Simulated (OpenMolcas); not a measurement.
Run report: C₇H₈OSi, energy and gradient calculation (part 1 of 3)

- system: C₇H₈OSi
- method: B3LYP/6-31G*, RKS (OpenMolcas 26.06)

The geometry comes from this level: GFN2-xTB.

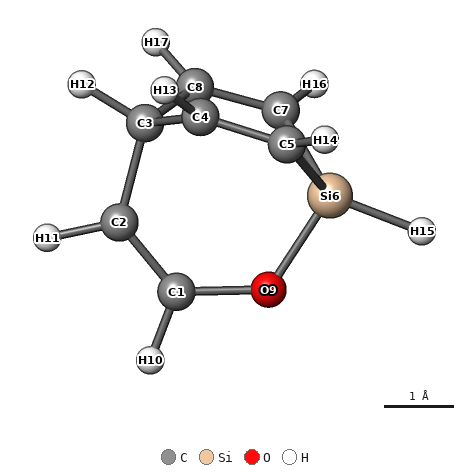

Fig. 1: The structure as given in the input (ball-and-stick view, seen at a tilt; atoms are numbered from 1 in the order of the input). Bond lengths as drawn: C–C 1.33 to 1.52 Å, C–H 1.08 to 1.09 Å, C–O 1.35 Å, C–Si 1.88 Å, H–Si 1.45 Å and O–Si 1.65 Å.

### Input file
```
* C7H8OSi Kohn-Sham DFT

&GATEWAY
  BasLib=$CurrDir
  Coord=coord.xyz
  Basis=6-31Gs
  Group=NoSym

&SEWARD
  GridInput
  Grid=UltraFine
  End of Grid

&SCF
  KSDFT=B3LYP
  Thresholds=1e-10 1e-07 1e-07 1e-05
  PrOrbitals=1 2

&ALASKA
```

### File coord.xyz
```
17

C     -0.712480    -1.787710     0.000000
C     -1.463190    -0.692980     0.000000
C     -0.974110     0.746540     0.000000
C     -0.182880     0.993460     1.262520
C      1.043590     0.513140     1.431360
Si     1.636060    -0.553320     0.000000
C      1.043590     0.513140    -1.431360
C     -0.182880     0.993460    -1.262520
O      0.632490    -1.869280     0.000000
H     -1.174010    -2.769640     0.000000
H     -2.533590    -0.830010     0.000000
H     -1.852770     1.397450     0.000000
H     -0.688340     1.569390     2.028920
H      1.581610     0.700160     2.348370
H      2.933610    -1.193370     0.000000
H      1.581610     0.700160    -2.348370
H     -0.688340     1.569390    -2.028920
```

Run on 1 thread of Arm Neoverse V1, 24 GiB of memory available, shared host.

Command:
```bash
export MOLCAS_MEM=2480
pymolcas calc.input > calc.log
```

### The program's output
```
--- Start Module: gateway ---

                                              &GATEWAY

                       available to each process: 2.5 GB of memory, 1 thread

 Basis Set     1 Label: C.6-31GS
 Basis set is read from library:.
 basistype.tbl is not found

 Basis Set     2 Label: SI.6-31GS
 Basis set is read from library:.
 basistype.tbl is not found

 Basis Set     3 Label: C.6-31GS
 Basis set is read from library:.
 basistype.tbl is not found

 Basis Set     4 Label: O.6-31GS
 Basis set is read from library:.
 basistype.tbl is not found

 Basis Set     5 Label: H.6-31GS
 Basis set is read from library:.
 basistype.tbl is not found

++    Symmetry information:
      ---------------------

                    Character Table for C1

                             E
                    a        1  x, y, xy, Rz, z, xz, Ry, yz, Rx, I
--

++    Basis set information:
      ----------------------

      Basis set label: C.6-31GS.........

      Electronic valence basis set:
      ------------------
      Associated Effective Charge   6.000000 au
      Associated Actual Charge      6.000000 au
      Nuclear Model: Point charge

      Shell  nPrim  nBasis  Cartesian Spherical Contaminant
         s      10       3        X
         p       4       2        X
         d       1       1                 X

      Basis set label: SI.6-31GS.........

      Electronic valence basis set:
      ------------------
      Associated Effective Charge  14.000000 au
      Associated Actual Charge     14.000000 au
      Nuclear Model: Point charge

      Shell  nPrim  nBasis  Cartesian Spherical Contaminant
         s      16       4        X
         p      10       3        X
         d       1       1                 X

      Basis set label: C.6-31GS.........

      Electronic valence basis set:
      ------------------
      Associated Effective Charge   6.000000 au
      Associated Actual Charge      6.000000 au
      Nuclear Model: Point charge

      Shell  nPrim  nBasis  Cartesian Spherical Contaminant
         s      10       3        X
         p       4       2        X
         d       1       1                 X

      Basis set label: O.6-31GS.........

      Electronic valence basis set:
      ------------------
      Associated Effective Charge   8.000000 au
      Associated Actual Charge      8.000000 au
      Nuclear Model: Point charge

      Shell  nPrim  nBasis  Cartesian Spherical Contaminant
         s      10       3        X
         p       4       2        X
         d       1       1                 X

      Basis set label: H.6-31GS.........

      Electronic valence basis set:
      ------------------
      Associated Effective Charge   1.000000 au
      Associated Actual Charge      1.000000 au
      Nuclear Model: Point charge

      Shell  nPrim  nBasis  Cartesian Spherical Contaminant
         s       4       2        X
--

++    Molecular structure info:
      -------------------------

                    ************************************************
                    **** Cartesian Coordinates / bohr, angstrom ****
                    ************************************************

     Center  Label                x              y              z                     x              y              z
        1      C1              -1.346392      -3.378282       0.000000             -0.712480      -1.787710       0.000000
        2      C2              -2.765028      -1.309542       0.000000             -1.463190      -0.692980       0.000000
        3      C3              -1.840801       1.410756       0.000000             -0.974110       0.746540       0.000000
        4      C4              -0.345593       1.877367       2.385817             -0.182880       0.993460       1.262520
        5      C5               1.972099       0.969694       2.704878              1.043590       0.513140       1.431360
        6      SI6              3.091705      -1.045623       0.000000              1.636060      -0.553320       0.000000
        7      C7               1.972099       0.969694      -2.704878              1.043590       0.513140      -1.431360
        8      C8              -0.345593       1.877367      -2.385817             -0.182880       0.993460      -1.262520
        9      O9               1.195233      -3.532427       0.000000              0.632490      -1.869280       0.000000
       10      H10             -2.218557      -5.233861       0.000000             -1.174010      -2.769640       0.000000
       11      H11             -4.787791      -1.568492       0.000000             -2.533590      -0.830010       0.000000
       12      H12             -3.501228       2.640798       0.000000             -1.852770       1.397450       0.000000
       13      H13             -1.300774       2.965717       3.834103             -0.688340       1.569390       2.028920
       14      H14              2.988810       1.323111       4.437776              1.581610       0.700160       2.348370
       15      H15              5.543719      -2.255142       0.000000              2.933610      -1.193370       0.000000
       16      H16              2.988810       1.323111      -4.437776              1.581610       0.700160      -2.348370
       17      H17             -1.300774       2.965717      -3.834103             -0.688340       1.569390      -2.028920

                    *************************************************
                    **** InterNuclear Distances / bohr, angstrom ****
                    *************************************************

     Atom centers         bohr        angstrom
   11 H11       2 C2      2.039271        1.079135
   14 H14       5 C5      2.039985        1.079513
   16 H16       7 C7
   13 H13       4 C4      2.048026        1.083768
   17 H17       8 C8
   10 H10       1 C1      2.050328        1.084987
   12 H12       3 C3      2.066403        1.093493
    2 C2        1 C1      2.508429        1.327403
    5 C5        4 C4      2.509456        1.327947
    8 C8        7 C7
    9 O9        1 C1      2.546295        1.347441
   15 H15       6 SI6     2.734101        1.446824
    4 C4        3 C3      2.854032        1.510288
    8 C8        3 C3
    3 C3        2 C2      2.873016        1.520335
    9 O9        6 SI6     3.127427        1.654963
    6 SI6       5 C5      3.554067        1.880731
    7 C7        6 SI6
   10 H10       9 O9      3.814294        2.018438
   11 H11       1 C1      3.888261        2.057579
   14 H14       4 C4      3.954236        2.092491
   16 H16       8 C8
   10 H10       2 C2      3.962185        2.096698
   13 H13       5 C5      3.996368        2.114787
   17 H17       7 C7
   12 H12       2 C2      4.018355        2.126422
   12 H12       4 C4      4.029017        2.132064
   12 H12       8 C8
   13 H13       3 C3      4.172515        2.208000
   17 H17       3 C3
   11 H11       3 C3      4.190545        2.217541
   12 H12      11 H11     4.401518        2.329183
   13 H13      12 H12     4.432597        2.345629
   17 H17      12 H12
   11 H11      10 H10     4.476147        2.368675
   15 H15       9 O9      4.532195        2.398334
    9 O9        2 C2      4.541463        2.403239
   14 H14      13 H13     4.632829        2.451588
   17 H17      16 H16
    4 C4        2 C2      4.658560        2.465204
    8 C8        2 C2
    5 C5        3 C3      4.695648        2.484830
    7 C7        3 C3
    8 C8        4 C4      4.771634        2.525040
    3 C3        1 C1      4.814492        2.547719
    6 SI6       1 C1      5.013782        2.653179
   14 H14       6 SI6     5.031436        2.662521
   16 H16       6 SI6
    6 SI6       4 C4      5.104020        2.700931
    8 C8        6 SI6
    9 O9        5 C5      5.309330        2.809576
    9 O9        7 C7
    7 C7        5 C5      5.409757        2.862720
    6 SI6       3 C3      5.510301        2.915926
   15 H15       5 C5      5.520182        2.921154
   15 H15       7 C7
    7 C7        4 C4      5.666635        2.998654
    8 C8        5 C5
--

            Nuclear Potential Energy            520.89273941 au

--- Stop Module: gateway /rc=_RC_ALL_IS_WELL_ ---

--- Start Module: seward ---

                                              &SEWARD

                       available to each process: 2.5 GB of memory, 1 thread

               SEWARD will generate:
                  Multipole Moment integrals up to order  2
                  Kinetic Energy integrals
                  Nuclear Attraction integrals (point charge)
                  One-Electron Hamiltonian integrals
                  Velocity integrals
                  Orbital angular momentum around (  0.5265  -0.4012  -0.0000 )
                  Velocity quadrupole around (  0.5265  -0.4012  -0.0000 )
                  Two-Electron Repulsion integrals

                   Integrals are discarded if absolute value <: 1.00E-14
                   Integral cutoff threshold is set to       <: 1.00E-16

            Nuclear Potential Energy            520.89273941 au

      Basis set specifications :
      Symmetry species         a
      Basis functions          146

--- Stop Module: seward /rc=_RC_ALL_IS_WELL_ ---
--- Module seward spent 14 seconds ---

--- Start Module: scf ---

                                                &SCF

                       available to each process: 2.5 GB of memory, 1 thread

 ###############################################################################
 ###     Minimized-density-differences option turned off!                    ###
 ###############################################################################
++    Input section:
      --------------

      Header of the integral files:

      Cartesian coordinates in angstrom:
      -----------------------------------------------------
      No.  Label        X            Y            Z
      -----------------------------------------------------
       1   C1        -0.71248000  -1.78771000   0.00000000
       2   C2        -1.46319000  -0.69298000   0.00000000
       3   C3        -0.97411000   0.74654000   0.00000000
       4   C4        -0.18288000   0.99346000   1.26252000
       5   C5         1.04359000   0.51314000   1.43136000
       6   SI6        1.63606000  -0.55332000   0.00000000
       7   C7         1.04359000   0.51314000  -1.43136000
       8   C8        -0.18288000   0.99346000  -1.26252000
       9   O9         0.63249000  -1.86928000   0.00000000
      10   H10       -1.17401000  -2.76964000   0.00000000
      11   H11       -2.53359000  -0.83001000   0.00000000
      12   H12       -1.85277000   1.39745000   0.00000000
      13   H13       -0.68834000   1.56939000   2.02892000
      14   H14        1.58161000   0.70016000   2.34837000
      15   H15        2.93361000  -1.19337000   0.00000000
      16   H16        1.58161000   0.70016000  -2.34837000
      17   H17       -0.68834000   1.56939000  -2.02892000
      -----------------------------------------------------
      Nuclear repulsion energy =  520.89273941
--

++    Orbital specifications:
      -----------------------

      Symmetry species               1
                                     a
      Frozen orbitals                0
      Occupied orbitals             36
      Secondary orbitals           110
      Deleted orbitals               0
      Total number of orbitals     146
      Number of basis functions    146
--

      Molecular charge                           0.000

      Numerical integration parameters
      --------------------------------
      Radial quadrature type:                         MHL
      Size of radial grid:                            99
      Lebedev angular grid:                           41
      Angular grid pruned with the crowding factor:  1.00E+10
                                 and fading factor:  1.00E+01
      Screening threshold for integral computation:   1.00E-11
      Radial quadrature accuracy:                     1.00E-25
      Maximum batch size:                             128
      AO values are stored on disk
      The same grid will be used for all iterations.

      DFT functional specifications
      -----------------------------
      Using Libxc version: 6.2.2
      Please cite the following reference:
      S. Lehtola, C. Steigemann, M. J.T. Oliveira, and M. A.L. Marques.,  SoftwareX 7, 1–5 (2018) doi:10.1016/j.softx.2017.11.002

      * B3LYP

++    Optimization specifications:
      ----------------------------

      SCF Algorithm: Conventional
      D(i)-D(i-1) density differences are used
      Number of density matrices in core                 5
      Maximum number of NDDO SCF iterations            400
      Maximum number of HF SCF iterations              400
      Threshold for SCF energy change             1.00E-10
      Threshold for density matrix                1.00E-07
      Threshold for Fock matrix                   1.00E-07
      Threshold for linear dependence             1.00E-09
      Threshold at which DIIS is turned on        1.50E-01
      Maximum depth in the DIIS procedure                5
      Maximum depth in the BFGS Hessian update          30
      Threshold at which QNR/C2DIIS is turned on  7.50E-02
      Threshold for Norm(delta) (QNR/C2DIIS)      1.00E-05
      All orbitals punched on: SCFORB
--

      Input vectors read from INPORB
      Orbital file label: *Guess orbitals

++ Convergence information
                                   B3LYP      iterations: Energy and convergence statistics
```

Time and hardware: the OpenMolcas run behind this (17 atoms in its input) took 3.5 min on one thread of Arm Neoverse V1. The machine was shared with other jobs.
